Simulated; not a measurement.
# Al6C: geometry relaxation (part 1 of 2)

System: Al6C (slab, 7 atoms in the cell).
Method: DFT, PBEsol, plane waves, PAW, no spin polarisation.

The structure derives from an entry of the Crystallography Open Database. The input holds or restrains some coordinates. Forces given for the steps count only the free coordinates. Figures and captions count atoms from 1; the log counts them from 0 in places.

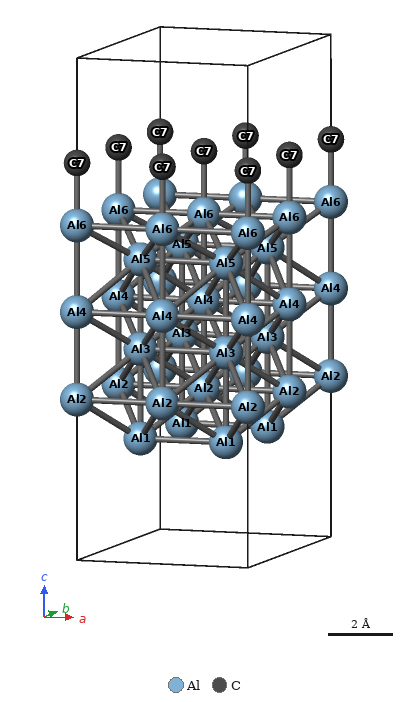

Figure 1. The starting structure (ball-and-stick view of the 2 × 2 repeat of the cell, with the vacuum cut short, seen slightly off an axis; atoms are numbered from 1 in the order of the input). An atom can appear more than once, as a periodic image. Near neighbours in the periodic cell (some may lie outside the picture): Al has 7 Al at 2.84 Å; Al has 11 Al at 2.76 to 2.87 Å; Al has 12 Al at 2.74 to 2.87 Å; Al has 7 Al at 2.74 to 2.84 Å and 1 C at 1.98 Å; C has 1 Al at 1.98 Å.

## Summary

| quantity | value |
| --- | --- |
| outcome | converged under the restraints of the input |
| electrons treated | 22 |
| free energy | −3386.7147 eV |
| Fermi energy | −0.806 eV |
| gap on the k-point mesh | none (metallic) |
| final volume | 297.57 Å³ |
| largest force (length of the vector) at the end, held atoms and coordinates included | 0.226 eV/Å |
| hardware | 1 thread of Intel Xeon (Granite Rapids), 96 GiB of memory available, shared host |
| wall time | 37 s |
| peak memory | 0.52 GiB |

## Notes

Settings chosen away from the usual ones: accuracy set to low; basis.ecutwfc removed. These settings are looser than, or depart from, a standard set-up, so the numbers are not reference values for this system. The input asks for low accuracy.

## Input file
```yaml
crystal:
  lattice:
    - [2.8394270062, 0.0, 0.0]
    - [0.0, 4.0155561815, 0.0]
    - [0.0, 0.0, 26.0985675155]
  atoms:
    - { symbol: Al, position: [0.5, 0.5, 0.3256883733] }
    - { symbol: Al, position: [0.0, 0.0, 0.3800865123] }
    - { symbol: Al, position: [0.5, 0.5, 0.4344846513] }
    - { symbol: Al, position: [0.0, 0.0, 0.4863154555] }
    - { symbol: Al, position: [0.5, 0.5, 0.5431153486] }
    - { symbol: Al, position: [0.0, 0.0, 0.5914115929] }
    - { symbol: C, position: [0.0, 0.0, 0.6672778258] }
kpoints:
  mp_grid: { grid: [10, 7, 1] }
hamiltonian:
  xc: pbesol
scf:
  occupations: { method: gaussian, width: 0.1 }
output:
  forces: true
  eigenvalues: true
relax:
  adjacent_minimum: "off"
  f_tol: 0.03
  max_steps: 70
  constraints: [{ sites: [0, 1, 2] }]
efield:
  axis: 3
  dipole_correction: true
  ramp_width: 0.04
accuracy: low
```

Command:
```bash
dft run input.yaml --threads 1 --pin off --max-ram 2560MiB --backend cpu --events-out ev --progress --plain --runs-dir out
```

## What the program printed
```
The last accepted step is kept in [file] (removed where the run ends without a failure and the disk answers)
Engine: dft, x86_64-unknown-linux-gnu
Pseudopotentials: kind: paw
Pseudopotential: Al, paw, valence charge 3, recommended cutoff 420 eV (normal), Al.paw
Pseudopotential: C, paw, valence charge 4, recommended cutoff 420 eV (normal), C.paw
Functional definition: PBEsol
  exchange = pbesol_x
  correlation = pbesol_c
Crystal: 7 atoms, lattice volume = 297.573 Å³
Basis set: ecut = 420 eV, 5863 PW (Γ), exchange–correlation on 40×54×360 points (8 copies of the dense FFT grid, shifted against one another)
Bands: 18, of which v1, the nominal top of the filled ones, is band 11 counted from 1 (10 counted from 0)
Symmetry: 4 space group operations
Space group: Pmm2 (ITA 25), of the structure as read, at distance tolerance 6.7e-5 Å
k-points: 24 of 70
Non-local potential: Al, projectors of the file, l = 0: 2, l = 1: 2, l = 2: 1
Non-local potential: C, projectors of the file, l = 0: 2, l = 1: 2, l = 2: 1
PAW form: soft (Blöchl's): semilocal exchange-correlation on the pseudo side does not see the compensation charge
PAW frozen core: Al, regenerated for the run's functional, and the local potential with it (the file was generated under x = pbe(κ = 0.804, μ = 0.2195149727645171), c = pbe(β = 0.06672455060314922))
PAW frozen core: C, regenerated for the run's functional, and the local potential with it (the file was generated under x = pbe(κ = 0.804, μ = 0.2195149727645171), c = pbe(β = 0.06672455060314922))
PAW one-centre angular grid: Al, 110 points (default); XC on 64 Gauss nodes
PAW one-centre angular grid: C, 110 points (default); XC on 64 Gauss nodes
Initial density: superposition of atomic densities (neutral atoms: chi_scale 0, normalization atom), corrected by the library's trained network
Initial wavefunctions: pseudopotential atomic-orbital guess
Functional: x = pbesol(κ = 0.804, μ = 0.12345679012345678), c = pbesol(β = 0.046)
SCF iter   1: F=—  HF=-3386.979059 eV  |F-HF|=—  |Δ(HF+E_count)|=         —  Δρ=1.93e-2  dr2=1.51e1  ethr=1.77e-3  p=-0.235 e·Å  D=-1.43e-1 V/Å  ΔV_dip=3.74 eV  dr2_dipole=6.60e0  V_vac-E_F(+/−)=7.56/3.83 eV  ⟨swp⟩=9.2  Hψ=3357  notcnv=0
efield: sawtooth ramp at fractional position 0.9765 (placed from the atoms, in the widest stretch of the axis that holds none; the zero of the levels goes with the place), width 0.0400; the density the first Hamiltonian is built on has a dipole p = -0.235 e·Å; the dipole correction subtracts the counter field D = -1.43e-1 V/Å, which shifts the + side's vacuum level by +3.74 eV against the − side's; the planar-averaged density in the ramp window peaks in size at 1.6e-5 e/Å³
preconditioner: auto → LDOS  [metal: Δε(μ)=0.013 eV  Ē_g=6.272 eV  σ=0.100 eV  W_gap=0.07  n_scr=28 (ndim 8)  ℏωp=10.1 eV  f_vac=0.512  D(μ)=5.62/eV (n_scr^D=32)  β→1.0]
SCF iter   2: F=—  HF=-3386.729277 eV  |F-HF|=—  |Δ(HF+E_count)|=   2.50e-1  Δρ=1.07e-2  dr2=4.90e-1  ethr=1.77e-3  p=-0.212 e·Å  D=-1.29e-1 V/Å  ΔV_dip=3.36 eV  dr2_dipole=5.29e-3  V_vac-E_F(+/−)=7.41/4.05 eV  ⟨swp⟩=2.5  Hψ=1008  notcnv=0  defer=31
SCF iter   3: F=—  HF=-3386.662582 eV  |F-HF|=—  |Δ(HF+E_count)|=   6.67e-2  Δρ=1.88e-3  dr2=2.75e-2  ethr=1.77e-3  p=-0.205 e·Å  D=-1.25e-1 V/Å  ΔV_dip=3.25 eV  dr2_dipole=1.35e-2  V_vac-E_F(+/−)=7.34/4.08 eV  ⟨swp⟩=2.6  Hψ=707  notcnv=0  defer=28
SCF iter   4: F=—  HF=-3386.665590 eV  |F-HF|=—  |Δ(HF+E_count)|=   3.01e-3  Δρ=8.41e-4  dr2=5.22e-3  ethr=1.25e-4  p=-0.200 e·Å  D=-1.22e-1 V/Å  ΔV_dip=3.17 eV  dr2_dipole=2.33e-3  V_vac-E_F(+/−)=7.31/4.13 eV  ⟨swp⟩=2.1  Hψ=625  notcnv=0  defer=30
SCF iter   5: F=—  HF=-3386.665682 eV  |F-HF|=—  |Δ(HF+E_count)|=   9.19e-5  Δρ=3.22e-4  dr2=9.04e-4  ethr=2.37e-5  p=-0.196 e·Å  D=-1.19e-1 V/Å  ΔV_dip=3.11 eV  dr2_dipole=5.87e-5  V_vac-E_F(+/−)=7.27/4.16 eV  ⟨swp⟩=1.4  Hψ=489  notcnv=0  defer=28
SCF iter   6: F=—  HF=-3386.665663 eV  |F-HF|=—  |Δ(HF+E_count)|=   1.88e-5  Δρ=1.21e-4  dr2=1.04e-4  ethr=4.11e-6  p=-0.193 e·Å  D=-1.17e-1 V/Å  ΔV_dip=3.06 eV  dr2_dipole=5.25e-7  V_vac-E_F(+/−)=7.24/4.18 eV  ⟨swp⟩=2.7  Hψ=656  notcnv=0  defer=28
SCF iter   7: F=-3386.665663 eV  HF=-3386.665677 eV  |F-HF|=1.39e-5  |Δ(HF+E_count)|=   1.39e-5  Δρ=3.35e-5  dr2=1.77e-5  ethr=1.02e-7  p=-0.192 e·Å  D=-1.17e-1 V/Å  ΔV_dip=3.05 eV  dr2_dipole=2.65e-7  V_vac-E_F(+/−)=7.23/4.18 eV  ⟨swp⟩=11.8  Hψ=2834  notcnv=0
SCF 1 converged in 7 iterations: F = -3386.665663 eV  dr2 = 1.77e-5
  greatest PAW one-centre occupation: 0.748 electrons in one spin orbital (limit 2), on the C atom at site 6 (counted from 0), in its partial waves of l = 0
relax step   1: F+E_penalty+E_count = -3386.66566276 eV  Δ(F+E_penalty+E_count) = +0.000e0 eV  max|allowed force component| = 4.549e-1 eV/Å  Δτ_max = 0.0000 Å  (7 SCF iters, dr2 threshold 2.25e-5 eV, accepted)
Initial density: handed on by an earlier stage of this run
Initial wavefunctions: those handed on with the density
iter 1 solved again at ethr=1.00e-3 eV; its pass at ethr=3.10e-3 eV (dr2=2.20e-1 eV) is discarded
SCF iter   1: F=—  HF=-3386.735688 eV  |F-HF|=—  |Δ(HF+E_count)|=         —  Δρ=9.01e-3  dr2=2.20e-1  ethr=1.00e-3  p=-0.192 e·Å  D=-1.17e-1 V/Å  ΔV_dip=3.05 eV  dr2_dipole=1.43e-3  V_vac-E_F(+/−)=7.16/4.12 eV  ⟨swp⟩=1.8  Hψ=2447  notcnv=0  defer=31
efield: sawtooth ramp at fractional position 0.9765 (handed on by an earlier solve), width 0.0400; the density the first Hamiltonian is built on has a dipole p = -0.192 e·Å; the dipole correction subtracts the counter field D = -1.17e-1 V/Å, which shifts the + side's vacuum level by +3.05 eV against the − side's; the planar-averaged density in the ramp window peaks in size at 7.9e-7 e/Å³
preconditioner: auto → LDOS  [metal: Δε(μ)=0.027 eV  Ē_g=6.175 eV  σ=0.100 eV  W_gap=0.15  n_scr=28 (ndim 8)  ℏωp=10.1 eV  f_vac=0.502  D(μ)=5.47/eV (n_scr^D=28)  β→1.0]
SCF iter   2: F=—  HF=-3386.709860 eV  |F-HF|=—  |Δ(HF+E_count)|=   2.58e-2  Δρ=2.21e-3  dr2=3.04e-2  ethr=1.00e-3  p=-0.189 e·Å  D=-1.15e-1 V/Å  ΔV_dip=3.01 eV  dr2_dipole=2.87e-3  V_vac-E_F(+/−)=7.21/4.21 eV  ⟨swp⟩=2.2  Hψ=729  notcnv=0  defer=31
SCF iter   3: F=—  HF=-3386.706868 eV  |F-HF|=—  |Δ(HF+E_count)|=   2.99e-3  Δρ=1.00e-3  dr2=7.88e-3  ethr=1.38e-4  p=-0.192 e·Å  D=-1.17e-1 V/Å  ΔV_dip=3.04 eV  dr2_dipole=4.43e-4  V_vac-E_F(+/−)=7.26/4.21 eV  ⟨swp⟩=2.1  Hψ=583  notcnv=0  defer=31
SCF iter   4: F=—  HF=-3386.706623 eV  |F-HF|=—  |Δ(HF+E_count)|=   2.45e-4  Δρ=3.60e-4  dr2=7.31e-4  ethr=3.58e-5  p=-0.192 e·Å  D=-1.17e-1 V/Å  ΔV_dip=3.04 eV  dr2_dipole=5.09e-7  V_vac-E_F(+/−)=7.26/4.22 eV  ⟨swp⟩=1.2  Hψ=454  notcnv=0  defer=34
SCF iter   5: F=—  HF=-3386.706614 eV  |F-HF|=—  |Δ(HF+E_count)|=   8.92e-6  Δρ=6.80e-5  dr2=6.22e-5  ethr=3.32e-6  p=-0.192 e·Å  D=-1.17e-1 V/Å  ΔV_dip=3.05 eV  dr2_dipole=1.07e-5  V_vac-E_F(+/−)=7.27/4.22 eV  ⟨swp⟩=2.1  Hψ=608  notcnv=0  defer=34
SCF iter   6: F=-3386.706623 eV  HF=-3386.706626 eV  |F-HF|=2.84e-6  |Δ(HF+E_count)|=   1.19e-5  Δρ=2.50e-5  dr2=6.44e-6  ethr=5.88e-8  p=-0.192 e·Å  D=-1.17e-1 V/Å  ΔV_dip=3.05 eV  dr2_dipole=1.24e-7  V_vac-E_F(+/−)=7.27/4.22 eV  ⟨swp⟩=13.2  Hψ=2673  notcnv=0
SCF 2 converged in 6 iterations: F = -3386.706623 eV  dr2 = 6.44e-6
relax step   2: F+E_penalty+E_count = -3386.70662325 eV  Δ(F+E_penalty+E_count) = -4.096e-2 eV  max|allowed force component| = 1.741e-1 eV/Å  Δτ_max = 0.1629 Å  (6 SCF iters, dr2 threshold 1.29e-5 eV, accepted)
iter 1 solved again at ethr=1.43e-3 eV; its pass at ethr=3.10e-3 eV (dr2=3.15e-1 eV) is discarded
SCF iter   1: F=—  HF=-3386.733950 eV  |F-HF|=—  |Δ(HF+E_count)|=         —  Δρ=7.51e-3  dr2=3.18e-1  ethr=1.43e-3  p=-0.192 e·Å  D=-1.17e-1 V/Å  ΔV_dip=3.05 eV  dr2_dipole=6.19e-2  V_vac-E_F(+/−)=7.26/4.21 eV  ⟨swp⟩=1.4  Hψ=2348  notcnv=0  defer=28
efield: sawtooth ramp at fractional position 0.9765 (handed on by an earlier solve), width 0.0400; the density the first Hamiltonian is built on has a dipole p = -0.192 e·Å; the dipole correction subtracts the counter field D = -1.17e-1 V/Å, which shifts the + side's vacuum level by +3.05 eV against the − side's; the planar-averaged density in the ramp window peaks in size at 3.2e-7 e/Å³
preconditioner: auto → LDOS  [metal: Δε(μ)=0.029 eV  Ē_g=6.138 eV  σ=0.100 eV  W_gap=0.16  n_scr=28 (ndim 8)  ℏωp=10.1 eV  f_vac=0.497  D(μ)=4.64/eV (n_scr^D=22)  β→1.0]
SCF iter   2: F=—  HF=-3386.709576 eV  |F-HF|=—  |Δ(HF+E_count)|=   2.44e-2  Δρ=1.92e-3  dr2=3.15e-2  ethr=1.43e-3  p=-0.194 e·Å  D=-1.18e-1 V/Å  ΔV_dip=3.07 eV  dr2_dipole=1.07e-2  V_vac-E_F(+/−)=7.29/4.22 eV  ⟨swp⟩=2.3  Hψ=626  notcnv=0  defer=28
SCF iter   3: F=—  HF=-3386.708206 eV  |F-HF|=—  |Δ(HF+E_count)|=   1.37e-3  Δρ=9.69e-4  dr2=3.98e-3  ethr=1.43e-4  p=-0.196 e·Å  D=-1.19e-1 V/Å  ΔV_dip=3.11 eV  dr2_dipole=3.14e-4  V_vac-E_F(+/−)=7.32/4.21 eV  ⟨swp⟩=1.8  Hψ=553  notcnv=0  defer=31
SCF iter   4: F=—  HF=-3386.707959 eV  |F-HF|=—  |Δ(HF+E_count)|=   2.47e-4  Δρ=2.37e-4  dr2=3.28e-4  ethr=1.81e-5  p=-0.196 e·Å  D=-1.19e-1 V/Å  ΔV_dip=3.10 eV  dr2_dipole=7.82e-5  V_vac-E_F(+/−)=7.31/4.21 eV  ⟨swp⟩=2.1  Hψ=561  notcnv=0  defer=31
SCF iter   5: F=—  HF=-3386.708076 eV  |F-HF|=—  |Δ(HF+E_count)|=   1.17e-4  Δρ=6.88e-5  dr2=2.23e-5  ethr=1.49e-6  p=-0.196 e·Å  D=-1.19e-1 V/Å  ΔV_dip=3.11 eV  dr2_dipole=2.62e-6  V_vac-E_F(+/−)=7.32/4.21 eV  ⟨swp⟩=2.2  Hψ=624  notcnv=0  defer=32
SCF iter   6: F=—  HF=-3386.708084 eV  |F-HF|=—  |Δ(HF+E_count)|=   7.30e-6  Δρ=3.18e-5  dr2=9.28e-6  ethr=1.01e-7  p=-0.196 e·Å  D=-1.19e-1 V/Å  ΔV_dip=3.10 eV  dr2_dipole=1.56e-6  V_vac-E_F(+/−)=7.31/4.21 eV  ⟨swp⟩=2.2  Hψ=645  notcnv=0  defer=32
SCF iter   7: F=-3386.708085 eV  HF=-3386.708085 eV  |F-HF|=1.47e-7  |Δ(HF+E_count)|=   1.44e-6  Δρ=5.25e-6  dr2=1.10e-7  ethr=8.61e-9  p=-0.196 e·Å  D=-1.19e-1 V/Å  ΔV_dip=3.10 eV  dr2_dipole=1.10e-9  V_vac-E_F(+/−)=7.31/4.21 eV  ⟨swp⟩=11.6  Hψ=2616  notcnv=0
SCF 3 converged in 7 iterations: F = -3386.708085 eV  dr2 = 1.10e-7
  greatest PAW one-centre occupation: 0.747 electrons in one spin orbital (limit 2), on the C atom at site 6 (counted from 0), in its partial waves of l = 0
relax step   3: F+E_penalty+E_count = -3386.70808516 eV  Δ(F+E_penalty+E_count) = -1.462e-3 eV  max|allowed force component| = 3.252e-1 eV/Å  Δτ_max = 0.1460 Å  (7 SCF iters, dr2 threshold 1.89e-6 eV, accepted)
```
